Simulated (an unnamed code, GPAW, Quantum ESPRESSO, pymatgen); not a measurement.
## FeSe2 (Ferroselite): relaxed cells against the measured structure

The experiment: a structure determination of FeSe2 (Ferroselite) (doi:10.3390/cryst8070289, 2018; from the Crystallography Open Database) gives coordinates of symmetry Pnnm and, in the standard setting, a = 4.8040 Å, b = 5.7810 Å, c = 3.5817 Å; the temperature isn't stated. Of 2 other database entries left by a screen for date, conditions and known doubts (one for each paper, copies merged, outliers from papers on other subjects dropped), 2 agree within 0.3 % on the edges; their volumes differ by 0.0 to +0.2 %. The paper may order the axes otherwise. The calculations give a static lattice, without the thermal and zero-point expansion that the measured cell holds, so a cell somewhat smaller than measured can be the better one. How near does each level of theory come, and at what cost?

Main program and level: unnamed code; plane-wave DFT, scalar-relativistic, without spin-orbit coupling; levels PBEsol, LDA, PBEsol+U, r2SCAN, r2SCAN+rVV10 and PBEsol-D3(BJ), program as each step says.

**1. The structure**

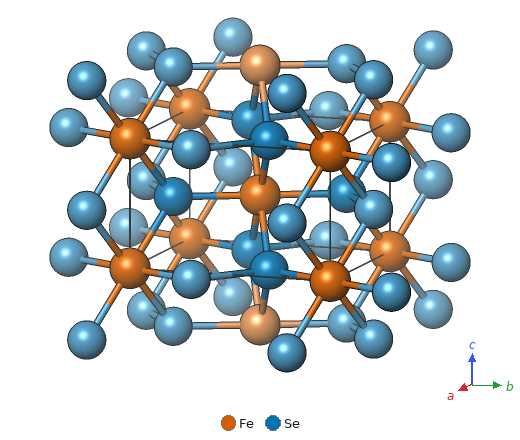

The starting structure, seen slightly off an axis (iron orange, selenium blue). Some periodic images of atoms are drawn too.

**2. PBEsol, the base run**

PBEsol is the base level; it sets the cell against which the other runs are read. The cutoff is 420 eV.

File input.yaml:

```yaml
crystal:
  lattice:
    - [4.804, 0.0, 0.0]
    - [0.0, 5.781, 0.0]
    - [0.0, 0.0, 3.5817]
  atoms:
    - { symbol: Fe, position: [0.0, 0.0, 0.0], spin: 3.0 }
    - { symbol: Fe, position: [0.5, 0.5, 0.5], spin: 3.0 }
    - { symbol: Se, position: [0.2135, 0.3692, 0.0] }
    - { symbol: Se, position: [0.7865, 0.6308, 0.0] }
    - { symbol: Se, position: [0.7135, 0.1308, 0.5] }
    - { symbol: Se, position: [0.2865, 0.8692, 0.5] }
magnetization:
  spin_polarized: true
kpoints:
  mp_grid: { grid: [6, 5, 8] }
scf:
  occupations: { method: fermi_dirac, width: 0.05 }
hamiltonian:
  xc: pbesol
  pseudopotentials: { kind: paw, paw: { folder: soft_1 }, xc_functional: pbe }
relax:
  f_tol: 0.01
  max_steps: 60
  cell: { stress_tol: 0.02 }
output:
  forces: true
  stress: true
  write_density: true
  write_potential: true
  elf: true
  volumetric_format: npy
```

Run with:

```sh
$ dft run input.yaml --threads 4 --pin off --max-ram 10240MiB --backend cpu --events-out ev --progress --plain --runs-dir out
```

Numbers of over 12 decimals in the logs are rounded to 6 here.

The program printed:

```text
Engine: dft, x86_64-unknown-linux-gnu
Pseudopotentials: kind: paw
Pseudopotential: Fe, paw, valence charge 16, recommended cutoff 420 eV (normal), soft_1/Fe.paw
Pseudopotential: Se, paw, valence charge 16, recommended cutoff 420 eV (normal), soft_1/Se.paw
Functional definition: PBEsol
  exchange = pbesol_x
  correlation = pbesol_c
Crystal: 6 atoms, lattice volume = 99.471 Å³
Basis set: ecut = 420 eV, 1925 PW (Γ), exchange–correlation on 72×80×48 points (8 copies of the dense FFT grid, shifted against one another)
Bands: 62, of which v1, the nominal top of the filled ones, is band 48 counted from 1 (47 counted from 0)
Symmetry: 8 space group operations
Space group: Pnnm (ITA 58), of the structure as read, at distance tolerance 4.6e-5 Å
Magnetic group: BNS 58.393 (UNI 491), of the structure as read, at distance tolerance 4.6e-5 Å
k-points: 60 of 240
Non-local potential: Fe, projectors of the file, l = 0: 3, l = 1: 2, l = 2: 3, l = 3: 1
Non-local potential: Se, projectors of the file, l = 0: 2, l = 1: 2, l = 2: 3, l = 3: 1
PAW form: soft (Blöchl's): semilocal exchange-correlation on the pseudo side does not see the compensation charge
PAW frozen core: Fe, regenerated for the run's functional, and the local potential with it (the file was generated under x = pbe(κ = 0.804, μ = 0.219515), c = pbe(β = 0.066725))
PAW frozen core: Se, regenerated for the run's functional, and the local potential with it (the file was generated under x = pbe(κ = 0.804, μ = 0.219515), c = pbe(β = 0.066725))
PAW one-centre angular grid: Fe, 590 points (default); XC on 64 Gauss nodes
PAW one-centre angular grid: Se, 590 points (default); XC on 64 Gauss nodes
Initial density: superposition of atomic densities (chi_scale 0.1, normalization cell, long waves kept (reshape's long-wave potential 0.00 eV rms))
Starting moments: Σ|m| = 6 μB on 2 of 6 sites
Initial wavefunctions: pseudopotential atomic-orbital guess
Functional: x = pbesol(κ = 0.804, μ = 0.123457), c = pbesol(β = 0.046)
SCF iter   1: F=—  HF=-30592.862891 eV  |F-HF|=—  |Δ(HF+E_count)|=         —  Δρ=5.38e-2 (↑2.69e-2 ↓5.38e-2)  dr2=8.39e0  dr2_m=4.20e-1  M=4.042 μB ∫|m|=5.308 μB  β_m=0.30  ethr=3.10e-3  ⟨swp⟩=5.8  Hψ=25682  notcnv=0  defer=15
Mixer restart at iter 1: flushing history
preconditioner: auto → Kerker (q_TF=auto, 2.712 Å⁻¹)  [metal: Δε(μ)=0.011 eV  Ē_g=10.465 eV  σ=0.050 eV  W_gap=0.06  n_scr=34 (ndim 8)  ℏωp=23.5 eV  f_vac=0.000  D(μ)=7.81/eV (n_scr^D=86)]
spin=Collinear: Kerker preconditioning applied to the charge; magnetization (m = ρ↑ − ρ↓) channel mixes plain (no charge-response kernel on spin).
SCF iter   2: F=—  HF=-30594.876892 eV  |F-HF|=—  |Δ(HF+E_count)|=    2.01e0  Δρ=4.17e-2 (↑2.39e-2 ↓4.17e-2)  dr2=4.31e0  dr2_m=5.00e-1  M=3.767 μB ∫|m|=5.065 μB  β_m=0.62  ethr=3.10e-3  ⟨swp⟩=3.0  Hψ=11264  notcnv=0  defer=715
SCF iter   3: F=—  HF=-30596.378367 eV  |F-HF|=—  |Δ(HF+E_count)|=    1.50e0  Δρ=4.17e-2 (↑9.58e-3 ↓4.17e-2)  dr2=2.85e0  dr2_m=4.44e-1  M=2.804 μB ∫|m|=4.189 μB  β_m=0.32  ethr=3.10e-3  ⟨swp⟩=2.9  Hψ=10649  notcnv=0  defer=716
SCF iter   4: F=—  HF=-30596.108898 eV  |F-HF|=—  |Δ(HF+E_count)|=   2.69e-1  Δρ=3.68e-2 (↑3.68e-2 ↓1.33e-2)  dr2=5.05e-1  dr2_m=4.76e-1  M=1.962 μB ∫|m|=3.360 μB  β_m=0.82  ethr=2.97e-3  ⟨swp⟩=3.0  Hψ=11606  notcnv=0  defer=733
SCF iter   5: F=—  HF=-30596.862863 eV  |F-HF|=—  |Δ(HF+E_count)|=   7.54e-1  Δρ=2.67e-2 (↑2.67e-2 ↓1.19e-2)  dr2=2.02e-1  dr2_m=3.25e-1  M=1.034 μB ∫|m|=2.386 μB  β_m=0.46  ethr=5.26e-4  ⟨swp⟩=3.5  Hψ=15861  notcnv=0  defer=722
SCF iter   6: F=—  HF=-30597.331696 eV  |F-HF|=—  |Δ(HF+E_count)|=         —  Δρ=3.96e-2 (↑3.85e-2 ↓3.96e-2)  dr2=1.57e-2  dr2_m=1.38e0  M=0.002 μB ∫|m|=0.236 μB  β_m=1.00  ethr=2.10e-4  ⟨swp⟩=3.2  Hψ=15054  notcnv=0  defer=722
Mixer restart at iter 6: flushing history
SCF iter   7: F=—  HF=-30597.251823 eV  |F-HF|=—  |Δ(HF+E_count)|=   7.99e-2  Δρ=1.42e-2 (↑7.93e-3 ↓1.42e-2)  dr2=5.06e-1  dr2_m=9.25e-3  M=0.001 μB ∫|m|=0.070 μB  β_m=0.91  ethr=5.21e-5  ⟨swp⟩=2.8  Hψ=15462  notcnv=0  defer=704
SCF iter   8: F=—  HF=-30597.407134 eV  |F-HF|=—  |Δ(HF+E_count)|=   1.55e-1  Δρ=1.40e-2 (↑1.40e-2 ↓1.18e-2)  dr2=3.78e-1  dr2_m=1.23e-3  M=0.000 μB ∫|m|=0.021 μB  β_m=0.60  ethr=5.21e-5  ⟨swp⟩=4.0  Hψ=17413  notcnv=0  defer=704
SCF iter   9: F=—  HF=-30597.270163 eV  |F-HF|=—  |Δ(HF+E_count)|=   1.37e-1  Δρ=1.94e-3 (↑1.94e-3 ↓1.65e-3)  dr2=1.25e-2  dr2_m=9.15e-4  M=0.000 μB ∫|m|=0.020 μB  β_m=0.81  ethr=5.21e-5  ⟨swp⟩=3.1  Hψ=16214  notcnv=0  defer=746
SCF iter  10: F=—  HF=-30597.262741 eV  |F-HF|=—  |Δ(HF+E_count)|=   7.42e-3  Δρ=1.97e-3 (↑1.97e-3 ↓1.73e-3)  dr2=9.23e-3  dr2_m=1.40e-5  M=0.000 μB ∫|m|=0.002 μB  β_m=0.90  ethr=1.30e-5  ⟨swp⟩=2.0  Hψ=10603  notcnv=0  defer=746
SCF iter  11: F=—  HF=-30597.265632 eV  |F-HF|=—  |Δ(HF+E_count)|=   2.89e-3  Δρ=1.04e-3 (↑1.04e-3 ↓8.77e-4)  dr2=2.84e-3  dr2_m=5.90e-6  M=0.000 μB ∫|m|=0.002 μB  β_m=0.85  ethr=9.62e-6  ⟨swp⟩=2.0  Hψ=12945  notcnv=0  defer=746
SCF iter  12: F=—  HF=-30597.265519 eV  |F-HF|=—  |Δ(HF+E_count)|=   1.13e-4  Δρ=1.33e-4 (↑8.89e-5 ↓1.33e-4)  dr2=2.36e-5  dr2_m=8.10e-6  M=0.000 μB ∫|m|=0.002 μB  β_m=0.93  ethr=2.95e-6  ⟨swp⟩=2.6  Hψ=13780  notcnv=0  defer=746
[...]
relax step   1: F+E_penalty+E_count = -30597.26552704 eV  Δ(F+E_penalty+E_count) = +0.000e0 eV  max|allowed force component| = 3.269e-1 eV/Å  Δτ_max = 0.0000 Å  P = -5.579 GPa  Ω = 99.471 Å³  (17 SCF iters, dr2 threshold 1.00e-7 eV, accepted)
[...]
relax step   2: F+E_penalty+E_count = -30597.35955354 eV  Δ(F+E_penalty+E_count) = -9.403e-2 eV  max|allowed force component| = 7.805e-2 eV/Å  Δτ_max = 0.0238 Å  P = -0.925 GPa  Ω = 95.875 Å³  energy of the carried Pulay correction = +1.419e-3 eV  (8 SCF iters, dr2 threshold 6.00e-7 eV, accepted)
[...]
relax step   3: F+E_penalty+E_count = -30597.36377969 eV  Δ(F+E_penalty+E_count) = -4.226e-3 eV  max|allowed force component| = 2.521e-2 eV/Å  Δτ_max = 0.0086 Å  P = +0.301 GPa  Ω = 95.035 Å³  energy of the carried Pulay correction = +1.757e-3 eV  (9 SCF iters, dr2 threshold 6.00e-7 eV, accepted)
[...]
relax step   4: F+E_penalty+E_count = -30597.36445482 eV  Δ(F+E_penalty+E_count) = -6.751e-4 eV  max|allowed force component| = 7.792e-3 eV/Å  Δτ_max = 0.0044 Å  P = +0.047 GPa  Ω = 95.239 Å³  energy of the carried Pulay correction = +1.675e-3 eV  (7 SCF iters, dr2 threshold 6.00e-7 eV, accepted)
[...]
relax step   5: F+E_penalty+E_count = -30597.36454442 eV  Δ(F+E_penalty+E_count) = -8.960e-5 eV  max|allowed force component| = 2.348e-3 eV/Å  Δτ_max = 0.0008 Å  P = -0.015 GPa  Ω = 95.271 Å³  energy of the carried Pulay correction = +1.662e-3 eV  (6 SCF iters, dr2 threshold 1.52e-7 eV, accepted)
[...]
relax step   6: F+E_penalty+E_count = -30597.36455109 eV  Δ(F+E_penalty+E_count) = -6.666e-6 eV  max|allowed force component| = 3.258e-4 eV/Å  Δτ_max = 0.0002 Å  P = +0.001 GPa  Ω = 95.262 Å³  energy of the carried Pulay correction = +1.666e-3 eV  (7 SCF iters, dr2 threshold 2.55e-9 eV, accepted)
[...]
relax step   7: F+E_penalty+E_count = -30597.36286583 eV  Δ(F+E_penalty+E_count) = +1.685e-3 eV  max|allowed force component| = 4.451e-4 eV/Å  Δτ_max = 0.0000 Å  P = +0.004 GPa  Ω = 95.262 Å³  stress off target by 5.65e-3 GPa  SCF on the basis re-selected at this cell (its energy is not comparable with the rows above)  (11 SCF iters)
basis re-selected at this cell: Δ(F+E_penalty+E_count) = +1.685e-3 eV, ΔP = +0.003 GPa vs the last step (what re-selecting the basis moved, of the pressure what is left beyond the Pulay correction that the steps carried, after the strain that the cell walked since its last selection, with what the two solves' SCF thresholds leave and, on support functions, any second-order correction that the steps lacked; it is no measure of the basis error at this ecutwfc). The dense FFT grid was sized anew with the basis: this SCF ran on 32×40×24 points, the steps before it on 36×40×24, so part of this shift can come from that change (see relax.cell in the input reference). [rest of the remark cut]
SCF converged after 11 iterations
Magnetization: 0.0000 μB (48.0000 up, 48.0000 down)
Absolute magnetization: 0.0000 μB (∫|ρ↑−ρ↓|, with the PAW one-centre terms)
Spin contamination: 0.0000 ħ² per cell (⟨S²⟩ above its minimum at these occupations)
Per-site moments (μB) at R_I (Å): [(1.904961316144767e-11, 0.960268), (1.9049339367329246e-11, 0.960268), (-4.047684485366593e-12, 0.960268), (-4.0473277924476215e-12, 0.960268), (-4.0472172740934305e-12, 0.960268), (-4.04753723809159e-12, 0.960268)]
Free energy (F): -30597.362866 eV
Harris-Foulkes:  -30597.362866 eV  (|F-HF|=2.18e-11)
Internal energy: -30597.362202 eV  (E = F + TS)
E sigma→0 (E₀):  -30597.362534 eV
Entropy (-TS):   -0.000664 eV (-0.111 meV/atom)
Fermi energy:    14.029152 eV
--- Per-component energies (eV) ---
  E_band       = -1796.620453
  E_kinetic    = 1119.745493
  E_local      = -14111.192809  (includes V_loc(G=0)·N_el)
  E_nonlocal   = -827.455499
  E_hartree    = 7041.978014
  E_xc         = -564.030727
  E_vxc        = -653.028464  (∫ρ·V_xc dr)
  E_paw        = -11048.039809  (= ΣΔE_a)
  E_vpaw       = -1408.641653  (= ΣTr[D̂ρ^β])
  E_aug_tail   = -0.003423  (compensation charges beyond the density's cutoff)
  E_ewald      = -12212.755653
  E_core_change = 4.392211  (= ΣΔE_core)
  E_smearing   = -0.000664  (= −TS)
  E_closure    = 0.000000  (closes the sum)
  Σ components = -30597.362866   (vs F -30597.362866, Δ=0.00e0)
--- Forces (eV/Å), atoms counted from 1 ---
  atom   1  Fe     0.00000000    -0.00000000     0.00000000
  atom   2  Fe     0.00000000     0.00000000     0.00000000
  atom   3  Se    -0.00002787    -0.00044509    -0.00000000
  atom   4  Se     0.00002787     0.00044509     0.00000000
  atom   5  Se    -0.00002787     0.00044509    -0.00000000
  atom   6  Se     0.00002787    -0.00044509     0.00000000
  max |Σ_I F_I| component: 6.31e-30 eV/Å
--- Stress (GPa, compression-positive) ---
        0.004036       0.000000      -0.000000
        0.000000       0.001863      -0.000000
       -0.000000      -0.000000       0.005651
  P = ⅓ Tr σ = 0.0039 GPa (0.039 kbar)
--- Band table (eV; the first three rows and the last of 120) ---
  k-point 0 ↑: bands = [... 44 lower, 12.9060, 12.9233, 13.1100, 13.3757, 14.7225, 14.9402, 16.4746, 16.7086, ... 10 higher]
  k-point 1 ↑: bands = [... 44 lower, 12.7837, 12.8442, 13.5060, 13.6283, 14.8053, 14.9708, 16.0383, 16.4998, ... 10 higher]
  k-point 2 ↑: bands = [... 44 lower, 12.7370, 12.8869, 13.5956, 13.6736, 14.9800, 15.0158, 15.0321, 16.0980, ... 10 higher]
  k-point 59 ↓: bands = [... 44 lower, 13.1645, 13.1645, 13.2698, 13.2698, 14.9550, 14.9550, 15.3430, 15.3430, ... 10 higher]
--- Relaxed structure (6 steps of the walk, 6 accepted, 1 SCFs on fresh bases) ---
  F+E_penalty+E_count = -30597.36286583 eV   max|allowed force component| = 4.451e-4 eV/Å   (the final SCF, on the basis selected at the relaxed cell)
  cell:  # Å, volume = 95.2617 Å³
    - [4.721791, 0, 0]
    - [0, 5.688902, -8.278798355498383e-18]
    - [0, -5.129246163274271e-18, 3.546360]
  atoms:
    - { symbol: Fe, position: [1.2788951521130705e-19, 0, 0] }
    - { symbol: Fe, position: [0.5, 0.5, 0.5] }
    - { symbol: Se, position: [0.218831, 0.366686, -2.2524668255476117e-19] }
    - { symbol: Se, position: [0.781169, 0.633314, 2.2524668255476175e-19] }
    - { symbol: Se, position: [0.718831, 0.133314, 0.5] }
    - { symbol: Se, position: [0.281169, 0.866686, 0.5] }
```

Elapsed: 27 s, on 4 threads of AMD EPYC 9R45 (Zen 5), shared host; peak memory 0.92 GiB.

The PAW files were generated with PBE; the program regenerates their frozen core and local potential for this functional.

Step by step:

| step | energy less that of the first step (eV) | largest force component (eV/Å) | pressure (GPa) | volume (Å³) |
| --- | --- | --- | --- | --- |
| 1 | 0.0000 | 0.3269 | -5.58 | 99.47 |
| 2 | -0.0940 | 0.0781 | -0.93 | 95.87 |
| 3 | -0.0983 | 0.0252 | 0.30 | 95.04 |
| 4 | -0.0989 | 0.0078 | 0.05 | 95.24 |
| 5 | -0.0990 | 0.0023 | -0.01 | 95.27 |
| 6 | -0.0990 | 0.0003 | 0.00 | 95.26 |
| 7* | -0.0973 | 0.0004 | 0.00 | 95.26 |

Relaxation steps marked * repeat the geometry before them on a plane-wave basis chosen anew for their cell, so energy and pressure can jump there.

Forces are held to the 8 operations that the run works with; a distortion that breaks them can't arise in this run.

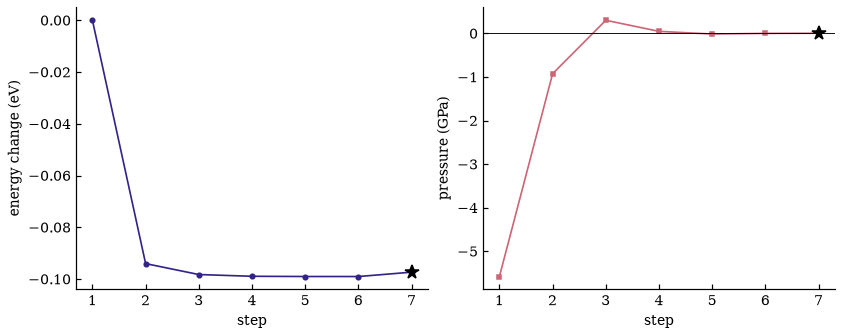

Energy and pressure along the relaxation. Stars mark steps on a basis chosen anew.

| conventional cell, symmetrised | before | after | change |
| --- | --- | --- | --- |
| a (Å) | 4.804 | 4.722 | -1.7 % |
| b (Å) | 5.781 | 5.689 | -1.6 % |
| c (Å) | 3.582 | 3.546 | -1.0 % |
| volume (Å³/atom) | 16.58 | 15.88 | -4.2 % |

The atoms that moved most (Å, as changes of fractional coordinates times the final cell):

| atom | dx | dy | dz | length |
| --- | --- | --- | --- | --- |
| Se4 | -0.025 | 0.014 | 0.000 | 0.029 |
| Se3 | 0.025 | -0.014 | 0.000 | 0.029 |
| Se5 | 0.025 | 0.014 | 0.000 | 0.029 |
| Se6 | -0.025 | -0.014 | 0.000 | 0.029 |

Final coordinates:

```
Fe Se
1.0
     4.72179    0.00000    0.00000
     0.00000    5.68890    0.00000
     0.00000    0.00000    3.54636
Fe Se
2 4
Direct
  0.00000 0.00000 0.00000
  0.50000 0.50000 0.50000
  0.21883 0.36669 0.00000
  0.78117 0.63331 0.00000
  0.71883 0.13331 0.50000
  0.28117 0.86669 0.50000
```

Conventional cell: a = 4.7218 Å (-1.71 %), b = 5.6889 Å (-1.59 %), c = 3.5464 Å (-0.99 %); volume 15.877 Å³ an atom; the starting moments died out.

PBEsol: volume error -4.2 %.

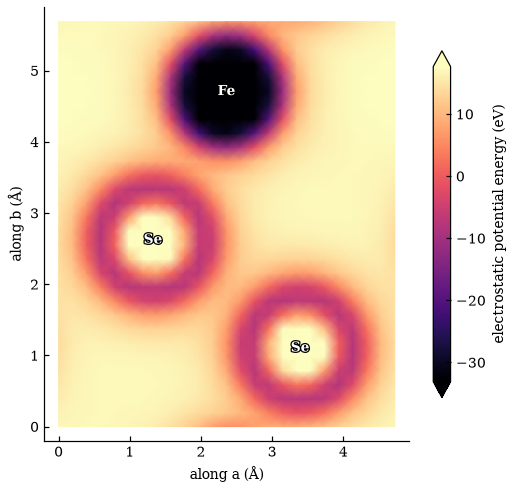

Electrostatic potential energy in the ab plane at fractional z = 0.000, with atoms of Fe and Se within 0.2 Å of it. With pseudopotentials it is smooth inside the atoms' cores, unlike the true potential. The map starts off the cell's origin, so that atoms lie inside it.

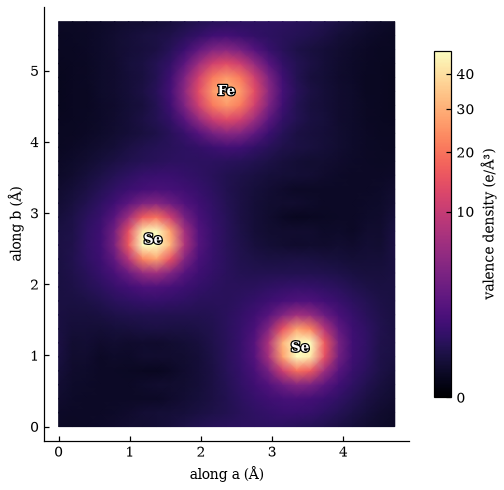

Valence density in the ab plane at fractional z = 0.000, with atoms of Fe and Se within 0.2 Å of it. It is the smooth field of the valence electrons, not physical close to the nuclei. The map starts off the cell's origin, so that atoms lie inside it. The colour scale is stretched toward low values.

**3. LDA**

The local density approximation comes next; it usually gives cells that are too small.

Edit input.yaml of step 2 so:

```diff
@@ -19,3 +19,3 @@
 hamiltonian:
-  xc: pbesol
+  xc: lda
   pseudopotentials: { kind: paw, paw: { folder: soft_1 }, xc_functional: pbe }
@@ -28,5 +28 @@
   stress: true
-  write_density: true
-  write_potential: true
-  elf: true
-  volumetric_format: npy
```

The program printed:

```text
[...]
Crystal: 6 atoms, lattice volume = 99.471 Å³
Basis set: ecut = 420 eV, 1925 PW (Γ)
Bands: 62, of which v1, the nominal top of the filled ones, is band 48 counted from 1 (47 counted from 0)
Symmetry: 8 space group operations
[...]
k-points: 60 of 240
[...]
Starting moments: Σ|m| = 6 μB on 2 of 6 sites
[...]
- [0, -8.299489531453352e-18, 3.517141]
  atoms:
    - { symbol: Fe, position: [0, 0, 0] }
    - { symbol: Fe, position: [0.5, 0.5, 0.500000] }
    - { symbol: Se, position: [0.219339, 0.366199, -2.688784775377528e-19] }
    - { symbol: Se, position: [0.780661, 0.633801, 2.6887847753775336e-19] }
    - { symbol: Se, position: [0.719339, 0.133801, 0.500000] }
    - { symbol: Se, position: [0.280661, 0.866199, 0.500000] }
[key lines of the parts left out:]
SCF converged after 11 iterations
Magnetization: 0.0000 μB (48.0000 up, 48.0000 down)
Free energy (F): -30376.132395 eV
Fermi energy:    14.311822 eV
P = ⅓ Tr σ = 0.0012 GPa (0.012 kbar)
```

Wall time 26 s (4 threads); peak memory 0.89 GiB.

Conventional cell: a = 4.6850 Å (-2.48 %), b = 5.6439 Å (-2.37 %), c = 3.5171 Å (-1.80 %); volume 15.500 Å³ an atom; the starting moments died out.

LDA: volume error -6.5 %, against -4.2 % for PBEsol; the edges move by 0.82 % at most.

**4. PBEsol+U (Fe 4 eV)**

A Hubbard U on the d shell shifts its levels and weakens its share in the bonds.

Edit input.yaml of step 3 so:

```diff
@@ -19,4 +19,7 @@
 hamiltonian:
-  xc: lda
+  xc: pbesol
   pseudopotentials: { kind: paw, paw: { folder: soft_1 }, xc_functional: pbe }
+  hubbard:
+    sites: [{ species: Fe, l: d, u_eff: 4.0 }]
+    projectors: ortho-atomic
 relax:
```

The program printed:

```text
[...]
Crystal: 6 atoms, lattice volume = 99.471 Å³
Basis set: ecut = 420 eV, 1925 PW (Γ), exchange–correlation on 72×80×48 points (8 copies of the dense FFT grid, shifted against one another)
Bands: 62, of which v1, the nominal top of the filled ones, is band 48 counted from 1 (47 counted from 0)
Symmetry: 8 space group operations
[...]
atoms:
    - { symbol: Fe, position: [8.425662178627289e-19, 1.0002441768879735e-19, 0] }
    - { symbol: Fe, position: [0.5, 0.5, 0.500000] }
    - { symbol: Se, position: [0.195347, 0.377813, 7.717355077277264e-19] }
    - { symbol: Se, position: [0.804653, 0.622187, -7.717355077277276e-19] }
    - { symbol: Se, position: [0.695347, 0.122187, 0.500000] }
    - { symbol: Se, position: [0.304653, 0.877813, 0.500000] }
[key lines of the parts left out:]
SCF converged after 14 iterations
Magnetization: 4.0035 μB (50.0018 up, 45.9982 down)
Free energy (F): -30591.400975 eV
Fermi energy:    11.416551 eV
P = ⅓ Tr σ = -0.0066 GPa (-0.066 kbar)
```

It took 67 s on 4 threads; peak memory 3.3 GiB.

Conventional cell: a = 5.0073 Å (+4.23 %), b = 5.9237 Å (+2.47 %), c = 3.7275 Å (+4.07 %); volume 18.427 Å³ an atom; total moment 4.00 μB a primitive cell.

PBEsol+U (Fe 4 eV): volume error +11.2 %, against -4.2 % for PBEsol; the edges move by 6.05 % at most. The moment changes too, from 0.00 to 4.00 μB, and moment and volume are coupled.

(Part 1 of 2 ends here.)

[Logs are printed without paths, hosts, clocks, repeated set-up lines and the standing remarks that a program may print on its own settings, such as how far it seeks lower states.]

[Hosts, paths, dates, database ids (printed as entryN), source tags and the programs' standing remarks are cut or masked in the printed files.]

[Quantum ESPRESSO's closing line is left out.]

[This study's Quantum ESPRESSO runs used version 7.5.]
